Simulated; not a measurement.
## Phonon calculation, with input and output: Ba₂NCl

- system: Ba₂NCl (R-3m, 4 atoms in the cell)
- method: DFT, PBEsol, all-electron LAPW, scalar-relativistic; harmonic phonons by finite displacements, no spin polarisation

The structure derives from a Materials Project entry. It belongs to a series of runs on one base structure; here: volume scaled by 1.020.

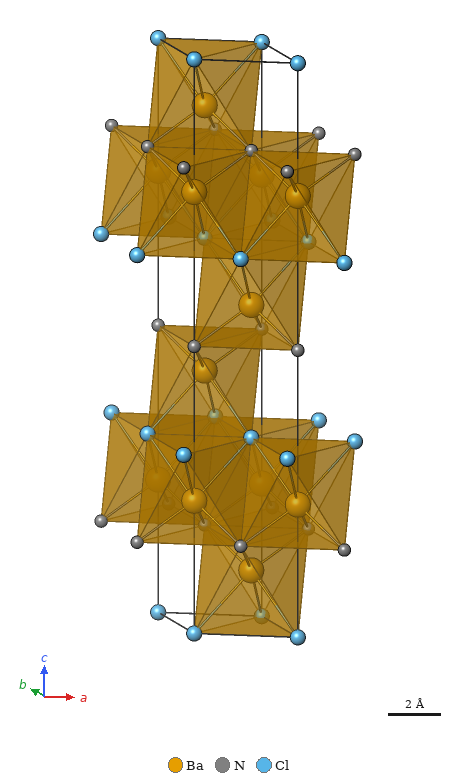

**Figure 1.** The structure as given in the input (polyhedral view of the cell 3 times as large as that of the calculation, set on its symmetry axes, seen slightly off an axis; polyhedra are completed across the faces of the cell). An atom can appear more than once, as a periodic image.

**Key numbers**

```csv
quantity,value
outcome,converged
space group (tolerance 0.01 Å),R-3m (166)
electrons in bands (core shells apart),76
free energy,−456600.3355 eV
Fermi energy,10.274 eV
gap on the k-point mesh,0.96 eV
largest force (length of the vector),0.002 eV/Å
hardware,"1 thread of Intel Xeon @ 2.90GHz (Ice Lake), 16 GiB of memory available, shared host"
wall time,5.9 min
peak memory,0.66 GiB
```

**The input**
```yaml
crystal:
  lattice:
    - [2.03752206333, 1.17636391174, 7.59155713077]
    - [-2.03752206333, 1.17636391174, 7.59155713077]
    - [0.0, -2.35272782348, 7.59155713077]
  atoms:
    - { symbol: Ba, position: [0.231100312692, 0.231100312692, 0.231100312692] }
    - { symbol: Ba, position: [0.768899687308, 0.768899687308, 0.768899687308] }
    - { symbol: "N", position: [0.5, 0.5, 0.5] }
    - { symbol: Cl, position: [0.0, 0.0, 0.0] }
kpoints:
  mp_grid: { grid: [6, 6, 6] }
scf:
  occupations: { method: fixed }
hamiltonian:
  xc: pbesol
  pseudopotentials: { kind: all_electron, lapw: { basis_error: 0.0005 } }
phonons:
  supercell: [1, 1, 1]
```

Command:
```bash
dft run input.yaml --threads 1 --pin off --max-ram 3072MiB --backend cpu --events-out ev --progress --plain --runs-dir out
```

**The program's output**
```
LAPW: plane waves up to 7.569 Å⁻¹, error target 5.0e-4 eV per atom; small_component_spin mean_spin; N in spheres of 1.244 Å, 5 of its electrons in bands, Dirac shells []; Cl in spheres of 1.445 Å, 15 of its electrons in bands, Dirac shells []; Ba in spheres of 1.445 Å, 28 of its electrons in bands, Dirac shells [] (how accurate: hamiltonian.pseudopotentials.lapw.basis_error, Limitations)
Engine: dft, x86_64-unknown-linux-gnu
Pseudopotentials: kind: all_electron
Pseudopotential: Ba, LAPW, valence charge 28, lapw/all_electron/scalar/gaussian/Ba, Koelling and Harmon's equation, gaussian nucleus
Pseudopotential: N, LAPW, valence charge 5, lapw/all_electron/scalar/gaussian/N, Koelling and Harmon's equation, gaussian nucleus
Pseudopotential: Cl, LAPW, valence charge 15, lapw/all_electron/scalar/gaussian/Cl, Koelling and Harmon's equation, gaussian nucleus
Functional definition: PBEsol
  exchange = pbesol_x
  correlation = pbesol_c
davidson cushion auto → on  (no smearing: the cushion is to keep the highest requested band from converging to the state above it; pin scf.eigensolver.cushion to override)
Crystal: 4 atoms, lattice volume = 109.176 Å³
Basis set: ecut = 218.26503916455263 eV, 793 PW (Γ), FFT grids on a1−a3, a2−a3, a3, exchange–correlation at level 2
Bands: 46, of which v1, the nominal top of the filled ones, is band 38 counted from 1 (37 counted from 0)
Symmetry: 12 space group operations
k-points: 32 of 216
Non-local potential: Ba, projectors of the file, none
Non-local potential: N, projectors of the file, none
Non-local potential: Cl, projectors of the file, none
Initial density: superposition of atomic densities (chi_scale 0.1, normalization cell, long waves kept (reshape's long-wave potential 0.61 eV rms))
Initial wavefunctions: plane waves of lowest kinetic energy (no species holds an atomic orbital)
Functional: x = pbesol(κ = 0.804, μ = 0.12345679012345678), c = pbesol(β = 0.046)
iter 1 solved again at ethr=1.68e-2 eV; its pass at ethr=1.00e-1 eV (dr2=1.28e1 eV) is discarded
SCF iter   1: F=—  HF=-456605.432187 eV  |F-HF|=—  |Δ(HF+E_count)|=         —  Δρ=6.20e-2  dr2=1.28e1  ethr=1.68e-2  ⟨swp⟩=2.0  Hψ=9701  notcnv=0
preconditioner: auto → Resta (q_TF=auto, 2.568 Å⁻¹)  ε∞=3.1  [insulator: Δε(μ)=3.208 eV  Ē_g=12.953 eV  n_scr=30 (ndim 8)  ℏωp=18.8 eV  f_vac=0.003  ε∞_Penn≈3.1]
SCF iter   2: F=—  HF=-456602.504791 eV  |F-HF|=—  |Δ(HF+E_count)|=    2.93e0  Δρ=3.50e-2  dr2=2.10e0  ethr=1.68e-2  ⟨swp⟩=3.1  Hψ=4873  notcnv=0
SCF iter   3: F=—  HF=-456600.716039 eV  |F-HF|=—  |Δ(HF+E_count)|=    1.79e0  Δρ=2.10e-2  dr2=1.73e0  ethr=2.77e-3  ⟨swp⟩=3.0  Hψ=5266  notcnv=0
iter 4 solved again at ethr=1.68e-4 eV; its pass at ethr=2.28e-3 eV (dr2=1.28e-1 eV) is discarded
SCF iter   4: F=—  HF=-456600.418127 eV  |F-HF|=—  |Δ(HF+E_count)|=         —  Δρ=9.22e-3  dr2=1.28e-1  ethr=1.68e-4  ⟨swp⟩=2.0  Hψ=8127  notcnv=0
the basis was enlarged: its passes take 1.1 MiB over the memory plan, 1 of 1 planned eigensolver slots
SCF iter   5: F=—  HF=-456600.422681 eV  |F-HF|=—  |Δ(HF+E_count)|=   4.55e-3  Δρ=1.02e-2  dr2=2.46e-1  ethr=1.68e-4  ⟨swp⟩=3.0  Hψ=5098  notcnv=0
SCF iter   6: F=—  HF=-456600.345220 eV  |F-HF|=—  |Δ(HF+E_count)|=   7.75e-2  Δρ=3.56e-3  dr2=2.97e-2  ethr=1.68e-4  ⟨swp⟩=3.0  Hψ=4746  notcnv=0
SCF iter   7: F=—  HF=-456600.336152 eV  |F-HF|=—  |Δ(HF+E_count)|=   9.07e-3  Δρ=1.24e-3  dr2=4.26e-3  ethr=3.90e-5  ⟨swp⟩=3.0  Hψ=5076  notcnv=0
SCF iter   8: F=—  HF=-456600.335635 eV  |F-HF|=—  |Δ(HF+E_count)|=   5.17e-4  Δρ=4.19e-4  dr2=5.73e-4  ethr=5.61e-6  ⟨swp⟩=3.0  Hψ=5136  notcnv=0
SCF iter   9: F=—  HF=-456600.335531 eV  |F-HF|=—  |Δ(HF+E_count)|=   1.04e-4  Δρ=8.00e-5  dr2=2.55e-5  ethr=7.54e-7  ⟨swp⟩=3.1  Hψ=5278  notcnv=0
SCF iter  10: F=—  HF=-456600.335525 eV  |F-HF|=—  |Δ(HF+E_count)|=   5.93e-6  Δρ=1.24e-5  dr2=2.86e-7  ethr=3.35e-8  ⟨swp⟩=3.0  Hψ=5180  notcnv=0
SCF iter  11: F=—  HF=-456600.335525 eV  |F-HF|=—  |Δ(HF+E_count)|=   4.57e-7  Δρ=6.50e-6  dr2=9.29e-8  ethr=3.76e-10  ⟨swp⟩=3.8  Hψ=5502  notcnv=0
SCF iter  12: F=—  HF=-456600.335525 eV  |F-HF|=—  |Δ(HF+E_count)|=   2.50e-9  Δρ=1.04e-6  dr2=2.13e-9  ethr=1.22e-10  ⟨swp⟩=3.6  Hψ=5379  notcnv=0
SCF iter  13: F=-456600.335525 eV  HF=-456600.335525 eV  |F-HF|=5.82e-11  |Δ(HF+E_count)|=   3.43e-9  Δρ=4.45e-7  dr2=3.78e-10  ethr=8.71e-12 (applied; sched 2.81e-12)  ⟨swp⟩=3.0  Hψ=5284  notcnv=0
SCF 1 converged in 13 iterations: F = -456600.335525 eV  dr2 = 3.78e-10
Symmetry: 2 space group operations
k-points: 68 of 216 (time reversal used)
Initial density: handed on by an earlier stage of this run
Initial wavefunctions: plane waves of lowest kinetic energy (no species holds an atomic orbital; no wavefunctions were taken with the density)
iter 1 solved again at ethr=5.75e-8 eV; its pass at ethr=1.00e-1 eV (dr2=4.37e-5 eV) is discarded
SCF iter   1: F=—  HF=-456600.335458 eV  |F-HF|=—  |Δ(HF+E_count)|=         —  Δρ=1.11e-4  dr2=3.85e-5  ethr=5.75e-8  ⟨swp⟩=7.5  Hψ=28017  notcnv=0
preconditioner: auto → Resta (q_TF=auto, 2.568 Å⁻¹)  ε∞=3.3  [insulator: Δε(μ)=0.958 eV  Ē_g=12.336 eV  n_scr=30 (ndim 8)  ℏωp=18.8 eV  f_vac=0.126  ε∞_Penn≈3.3]
SCF iter   2: F=—  HF=-456600.335452 eV  |F-HF|=—  |Δ(HF+E_count)|=   6.88e-6  Δρ=6.03e-5  dr2=7.92e-6  ethr=5.06e-8  ⟨swp⟩=3.0  Hψ=10959  notcnv=0
SCF iter   3: F=—  HF=-456600.335452 eV  |F-HF|=—  |Δ(HF+E_count)|=   3.81e-7  Δρ=2.70e-5  dr2=1.51e-6  ethr=1.04e-8  ⟨swp⟩=3.0  Hψ=10625  notcnv=0
SCF iter   4: F=—  HF=-456600.335453 eV  |F-HF|=—  |Δ(HF+E_count)|=   5.77e-7  Δρ=1.09e-5  dr2=3.00e-7  ethr=1.98e-9  ⟨swp⟩=3.0  Hψ=11408  notcnv=0
iter 5 solved again at ethr=3.24e-11 eV; its pass at ethr=3.95e-10 eV (dr2=2.46e-8 eV) is discarded
SCF iter   5: F=—  HF=-456600.335452 eV  |F-HF|=—  |Δ(HF+E_count)|=   1.25e-7  Δρ=3.64e-6  dr2=2.46e-8  ethr=3.24e-11  ⟨swp⟩=2.1  Hψ=17985  notcnv=0
SCF iter   6: F=—  HF=-456600.335452 eV  |F-HF|=—  |Δ(HF+E_count)|=   8.73e-9  Δρ=1.26e-6  dr2=1.77e-9  ethr=3.24e-11  ⟨swp⟩=3.0  Hψ=11316  notcnv=0
SCF iter   7: F=-456600.335452 eV  HF=-456600.335452 eV  |F-HF|=2.33e-10  |Δ(HF+E_count)|=   4.07e-9  Δρ=3.98e-7  dr2=2.14e-10  ethr=8.71e-12 (applied; sched 2.33e-12)  ⟨swp⟩=3.0  Hψ=11239  notcnv=0
SCF 2 converged in 7 iterations: F = -456600.335452 eV  dr2 = 2.14e-10
iter 1 solved again at ethr=6.33e-7 eV; its pass at ethr=1.00e-1 eV (dr2=4.81e-4 eV) is discarded
SCF iter   1: F=—  HF=-456600.335550 eV  |F-HF|=—  |Δ(HF+E_count)|=         —  Δρ=3.42e-4  dr2=4.78e-4  ethr=6.33e-7  ⟨swp⟩=5.5  Hψ=25152  notcnv=0
SCF iter   2: F=—  HF=-456600.335422 eV  |F-HF|=—  |Δ(HF+E_count)|=   1.28e-4  Δρ=1.73e-4  dr2=8.40e-5  ethr=6.29e-7  ⟨swp⟩=3.0  Hψ=11002  notcnv=0
iter 3 solved again at ethr=9.17e-9 eV; its pass at ethr=1.11e-7 eV (dr2=6.97e-6 eV) is discarded
SCF iter   3: F=—  HF=-456600.335401 eV  |F-HF|=—  |Δ(HF+E_count)|=   2.06e-5  Δρ=5.66e-5  dr2=6.97e-6  ethr=9.17e-9  ⟨swp⟩=2.1  Hψ=17792  notcnv=0
SCF iter   4: F=—  HF=-456600.335400 eV  |F-HF|=—  |Δ(HF+E_count)|=   4.83e-7  Δρ=1.23e-5  dr2=4.67e-7  ethr=9.17e-9  ⟨swp⟩=3.0  Hψ=10969  notcnv=0
SCF iter   5: F=—  HF=-456600.335400 eV  |F-HF|=—  |Δ(HF+E_count)|=   4.48e-8  Δρ=9.72e-6  dr2=2.24e-7  ethr=6.14e-10  ⟨swp⟩=3.0  Hψ=11429  notcnv=0
SCF iter   6: F=—  HF=-456600.335400 eV  |F-HF|=—  |Δ(HF+E_count)|=   9.95e-8  Δρ=2.98e-6  dr2=1.06e-8  ethr=2.94e-10  ⟨swp⟩=3.0  Hψ=10925  notcnv=0
SCF iter   7: F=—  HF=-456600.335400 eV  |F-HF|=—  |Δ(HF+E_count)|=   1.13e-8  Δρ=1.15e-6  dr2=1.71e-9  ethr=1.40e-11  ⟨swp⟩=3.0  Hψ=11246  notcnv=0
SCF iter   8: F=-456600.335400 eV  HF=-456600.335400 eV  |F-HF|=2.33e-10  |Δ(HF+E_count)|=   2.04e-9  Δρ=3.31e-7  dr2=1.66e-10  ethr=8.60e-12 (applied; sched 2.25e-12)  ⟨swp⟩=3.0  Hψ=11017  notcnv=0
SCF 3 converged in 8 iterations: F = -456600.335400 eV  dr2 = 1.66e-10
iter 1 solved again at ethr=7.30e-8 eV; its pass at ethr=1.00e-1 eV (dr2=5.55e-5 eV) is discarded
SCF iter   1: F=—  HF=-456600.335407 eV  |F-HF|=—  |Δ(HF+E_count)|=         —  Δρ=1.80e-4  dr2=6.45e-5  ethr=7.30e-8  ⟨swp⟩=7.4  Hψ=27741  notcnv=0
preconditioner: auto → Resta (q_TF=auto, 2.568 Å⁻¹)  ε∞=3.3  [insulator: Δε(μ)=0.944 eV  Ē_g=12.335 eV  n_scr=30 (ndim 8)  ℏωp=18.8 eV  f_vac=0.126  ε∞_Penn≈3.3]
SCF iter   2: F=—  HF=-456600.335400 eV  |F-HF|=—  |Δ(HF+E_count)|=   7.12e-6  Δρ=1.17e-4  dr2=3.76e-5  ethr=7.30e-8  ⟨swp⟩=3.0  Hψ=11233  notcnv=0
SCF iter   3: F=—  HF=-456600.335386 eV  |F-HF|=—  |Δ(HF+E_count)|=   1.41e-5  Δρ=6.79e-5  dr2=8.83e-6  ethr=4.95e-8  ⟨swp⟩=3.0  Hψ=10946  notcnv=0
SCF iter   4: F=—  HF=-456600.335385 eV  |F-HF|=—  |Δ(HF+E_count)|=   1.02e-6  Δρ=2.43e-5  dr2=1.37e-6  ethr=1.16e-8  ⟨swp⟩=3.0  Hψ=10905  notcnv=0
iter 5 solved again at ethr=1.06e-10 eV; its pass at ethr=1.81e-9 eV (dr2=8.05e-8 eV) is discarded
SCF iter   5: F=—  HF=-456600.335385 eV  |F-HF|=—  |Δ(HF+E_count)|=   1.44e-7  Δρ=6.04e-6  dr2=8.03e-8  ethr=1.06e-10  ⟨swp⟩=2.0  Hψ=18004  notcnv=0
SCF iter   6: F=—  HF=-456600.335385 eV  |F-HF|=—  |Δ(HF+E_count)|=   3.31e-8  Δρ=2.07e-6  dr2=8.87e-9  ethr=1.06e-10  ⟨swp⟩=3.0  Hψ=11145  notcnv=0
SCF iter   7: F=—  HF=-456600.335385 eV  |F-HF|=—  |Δ(HF+E_count)|=   6.05e-9  Δρ=8.76e-7  dr2=1.52e-9  ethr=1.17e-11  ⟨swp⟩=3.2  Hψ=11302  notcnv=0
SCF iter   8: F=-456600.335385 eV  HF=-456600.335385 eV  |F-HF|=4.07e-10  |Δ(HF+E_count)|=   2.44e-9  Δρ=2.05e-7  dr2=1.14e-10  ethr=8.60e-12 (applied; sched 2.00e-12)  ⟨swp⟩=3.0  Hψ=11030  notcnv=0
SCF 4 converged in 8 iterations: F = -456600.335385 eV  dr2 = 1.14e-10
iter 1 solved again at ethr=1.13e-7 eV; its pass at ethr=1.00e-1 eV (dr2=8.56e-5 eV) is discarded
SCF iter   1: F=—  HF=-456600.335389 eV  |F-HF|=—  |Δ(HF+E_count)|=         —  Δρ=1.81e-4  dr2=6.64e-5  ethr=1.13e-7  ⟨swp⟩=7.1  Hψ=27467  notcnv=0
preconditioner: auto → Resta (q_TF=auto, 2.568 Å⁻¹)  ε∞=3.3  [insulator: Δε(μ)=0.961 eV  Ē_g=12.337 eV  n_scr=30 (ndim 8)  ℏωp=18.8 eV  f_vac=0.125  ε∞_Penn≈3.3]
SCF iter   2: F=—  HF=-456600.335382 eV  |F-HF|=—  |Δ(HF+E_count)|=   7.41e-6  Δρ=1.19e-4  dr2=3.85e-5  ethr=8.73e-8  ⟨swp⟩=3.0  Hψ=11190  notcnv=0
SCF iter   3: F=—  HF=-456600.335367 eV  |F-HF|=—  |Δ(HF+E_count)|=   1.46e-5  Δρ=6.82e-5  dr2=8.94e-6  ethr=5.07e-8  ⟨swp⟩=3.0  Hψ=10943  notcnv=0
SCF iter   4: F=—  HF=-456600.335366 eV  |F-HF|=—  |Δ(HF+E_count)|=   1.02e-6  Δρ=2.43e-5  dr2=1.37e-6  ethr=1.18e-8  ⟨swp⟩=3.0  Hψ=10926  notcnv=0
iter 5 solved again at ethr=1.07e-10 eV; its pass at ethr=1.81e-9 eV (dr2=8.16e-8 eV) is discarded
SCF iter   5: F=—  HF=-456600.335367 eV  |F-HF|=—  |Δ(HF+E_count)|=   1.49e-7  Δρ=6.11e-6  dr2=8.14e-8  ethr=1.07e-10  ⟨swp⟩=2.0  Hψ=18008  notcnv=0
SCF iter   6: F=—  HF=-456600.335367 eV  |F-HF|=—  |Δ(HF+E_count)|=   2.14e-8  Δρ=2.10e-6  dr2=9.18e-9  ethr=1.07e-10  ⟨swp⟩=3.0  Hψ=11145  notcnv=0
SCF iter   7: F=—  HF=-456600.335367 eV  |F-HF|=—  |Δ(HF+E_count)|=   7.39e-9  Δρ=8.91e-7  dr2=1.57e-9  ethr=1.21e-11  ⟨swp⟩=3.3  Hψ=11306  notcnv=0
SCF iter   8: F=-456600.335367 eV  HF=-456600.335367 eV  |F-HF|=5.24e-10  |Δ(HF+E_count)|=  1.75e-10  Δρ=2.10e-7  dr2=1.18e-10  ethr=8.60e-12 (applied; sched 2.06e-12)  ⟨swp⟩=3.0  Hψ=11042  notcnv=0
SCF 5 converged in 8 iterations: F = -456600.335367 eV  dr2 = 1.18e-10
SCF converged after 13 iterations
Free energy (F): -456600.335525 eV
Harris-Foulkes:  -456600.335525 eV  (|F-HF|=5.82e-11)
Internal energy: -456600.335525 eV  (E = F + TS)
E sigma→0 (E₀):  -456600.335525 eV
Fermi energy:    10.274221 eV
--- Per-component energies (eV) ---
  E_band       = -5837.466020
  E_kinetic    = 485616.765233
  E_xc         = -11543.533138
  E_electrostatic = -930673.567621  (all electrons and nuclei)
  E_smearing   = -0.000000  (= −TS)
  E_closure    = 0.000000  (closes the sum)
  E_atoms      = -456579.891973  (free atoms, spherical and without spin; not in F)
  Σ components = -456600.335525   (vs F -456600.335525, Δ=0.00e0)
  Basis errors (estimates in eV, not in F): energy 2.3e-4 per atom: plane waves 2.1e-4 (1.1e-4 summed), levels above the bands 0.0e0, relativity 1.8e-8, radial functions 2.3e-5, core shells 9.6e-7; eigenvalues (radial functions only) 5.6e-6; not estimated: angular momenta, meshes, grids; target (lapw.basis_error) 5.0e-4; muffin-tin radii N 1.244 Å, Cl 1.445 Å, Ba 1.445 Å
--- Forces (eV/Å), atoms counted from 1 ---
  atom   1  Ba    -0.00000000     0.00000000     0.00151814
  atom   2  Ba     0.00000000    -0.00000000    -0.00151814
  atom   3  N     -0.00000000     0.00000000     0.00000000
  atom   4  Cl    -0.00000000     0.00000000     0.00000000
  max |Σ_I F_I| component: 4.34e-19 eV/Å
--- Band table (eV; the first three rows and the last of 32) ---
  k-point 0: bands = ["-236.2714", "-226.0169", "-226.0169", "-175.4890", "-175.4742", "-175.4742", "-163.2340", "-163.2340", "-163.2340", "-163.2340", "-163.2332", "-163.2332", "-72.1678", "-72.1678", "-72.1677", "-72.1677", "-72.1670", "-72.1670", "-72.1571", "-72.1571", "-72.1571", "-72.1571", "-16.6679", "-16.4938", "-5.8655", "-2.8494", "-1.5158", "-1.5031", "-1.5031", "-1.3767", "-1.3767", "0.4861", "5.7169", "6.4797", "6.4797", "9.0412", "9.6092", "9.6092", "12.0102", "12.9642", "13.5986", "13.5986", "13.9049", "14.9299", "14.9299", "15.5430"]
  k-point 1: bands = ["-236.2714", "-226.0169", "-226.0169", "-175.4890", "-175.4742", "-175.4742", "-163.2340", "-163.2340", "-163.2340", "-163.2340", "-163.2332", "-163.2332", "-72.1678", "-72.1678", "-72.1677", "-72.1677", "-72.1670", "-72.1670", "-72.1571", "-72.1571", "-72.1571", "-72.1571", "-16.6327", "-16.4797", "-5.8148", "-2.9215", "-1.8722", "-1.5949", "-1.5059", "-1.4440", "-1.3989", "0.5326", "5.7587", "6.2079", "6.4323", "9.2675", "9.5274", "9.6962", "12.5485", "12.9239", "13.5228", "14.1309", "14.1467", "14.3109", "14.9515", "15.9250"]
  k-point 2: bands = ["-236.2714", "-226.0169", "-226.0169", "-175.4890", "-175.4742", "-175.4742", "-163.2340", "-163.2340", "-163.2340", "-163.2340", "-163.2332", "-163.2332", "-72.1678", "-72.1678", "-72.1677", "-72.1677", "-72.1670", "-72.1670", "-72.1571", "-72.1571", "-72.1571", "-72.1571", "-16.5550", "-16.4574", "-5.7229", "-3.0864", "-2.3167", "-1.7481", "-1.6736", "-1.5159", "-1.4667", "0.5063", "5.6831", "5.8289", "6.3329", "9.3345", "9.8327", "10.0534", "11.9755", "13.3389", "13.8316", "14.2572", "14.9404", "15.0658", "15.8894", "16.1929"]
  k-point 31: bands = ["-236.2714", "-226.0169", "-226.0169", "-175.4890", "-175.4742", "-175.4742", "-163.2340", "-163.2340", "-163.2340", "-163.2340", "-163.2332", "-163.2332", "-72.1678", "-72.1678", "-72.1677", "-72.1677", "-72.1670", "-72.1670", "-72.1571", "-72.1571", "-72.1571", "-72.1571", "-16.6618", "-16.5003", "-5.8359", "-3.0265", "-1.5044", "-1.5044", "-1.3754", "-1.3754", "-1.2775", "0.3984", "5.7311", "6.4950", "6.4950", "8.7682", "9.5273", "9.5273", "12.8430", "13.1598", "13.7800", "13.9195", "13.9195", "14.7088", "14.9653", "14.9653"]
--- Phonons: 4 displaced members + reference (amplitude 0.01 Å, Σ member SCF iterations 31) ---
  symmetry images taken by strict's conditions (phonons.symmetry_images: auto; settled by no image being taken that strict refuses)
  ASR residual: 1.224e-3 → 0.000e0 eV/Å²; symmetrization residual: 3.711e-4 eV/Å²
  largest component of a force at the reference: 1.5e-3 eV/Å
  ASR residual per site (eV/Å²): 7.12e-4 7.12e-4 1.22e-3 3.83e-4
  Γ frequencies (cm⁻¹): 0.00 0.00 0.00 63.67 63.67 66.10 66.10 131.84 133.32 133.32 144.34 352.35
  density of states and harmonic sums: on the 18×18×18 q-mesh, interpolated from the force constants of a 1×1×1 supercell (no non-analytic term)
  largest difference from the sums on the solved wave vectors: F 7.06e-1 eV, S 9.65e-4 and C_V 2.58e-4 eV/K
  zero-point energy: 0.079944 eV/cell   skipped modes (ω ≤ 0): 3   left out of the sums: 4.29e-5 of the cell's modes: C_V's classical limit lies that fraction below 3 k_B per atom; for a crystal, a wire or a layer, F and S can be off by more, and a phonons.interpolated_qmesh denser along its periods is the remedy for the sampling
```
